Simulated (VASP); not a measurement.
# LiTaO₃: electron bands, by element

LiTaO₃ (space group R3c, No. 161), a = 5.154 Å and c = 13.783 Å. A TB-mBJ calculation with spin–orbit coupling by VASP (4 × 4 × 4 k-points). The size of the dots shows how much of each state lies on each element, as shares of the weight projected on atoms.

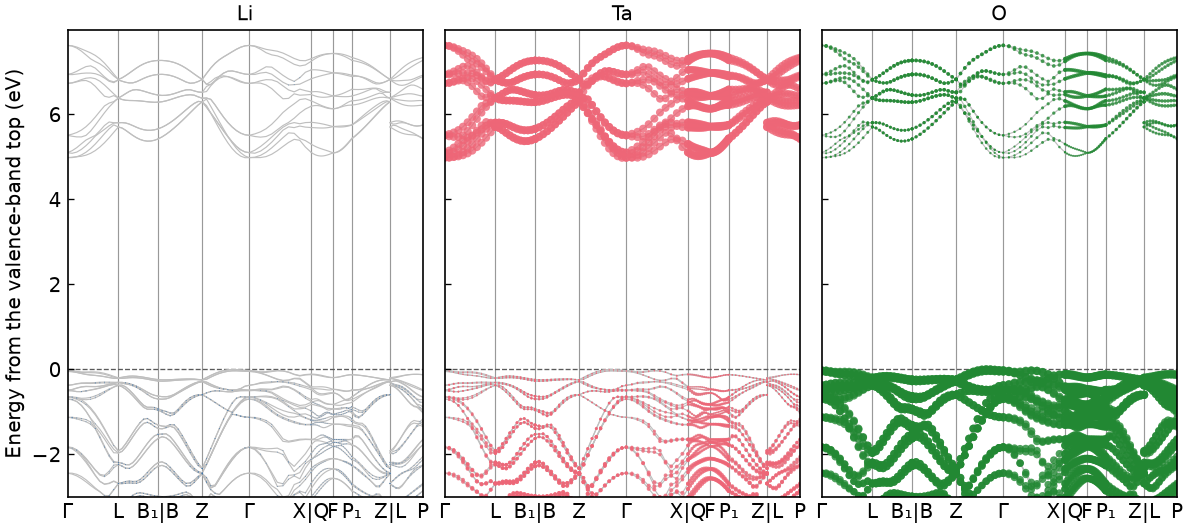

At the valence-band top, between Γ and Z (about 36 % of the way from Γ), nearly all of the weight lies on O. At the conduction-band bottom, between Γ and Z (about 9 % of the way from Γ), 94 % of the weight lies on Ta and 6 % on O. Along this path the valence-band top lies between Γ and Z (about 36 % of the way from Γ) and the conduction-band bottom between Γ and Z (about 9 % of the way from Γ). The gap between them is 4.98 eV and indirect; the smallest vertical gap is 5.00 eV, between Γ and Z (about 9 % of the way from Γ).

The run (VASP, SCF and bands, TB-mBJ, spin-orbit, LiTaO3, 10 atoms, k-mesh 4×4×4, cutoff 650 eV) took 15 min on 8 MPI ranks of Intel Xeon 6975P-C (Granite Rapids), shared host.
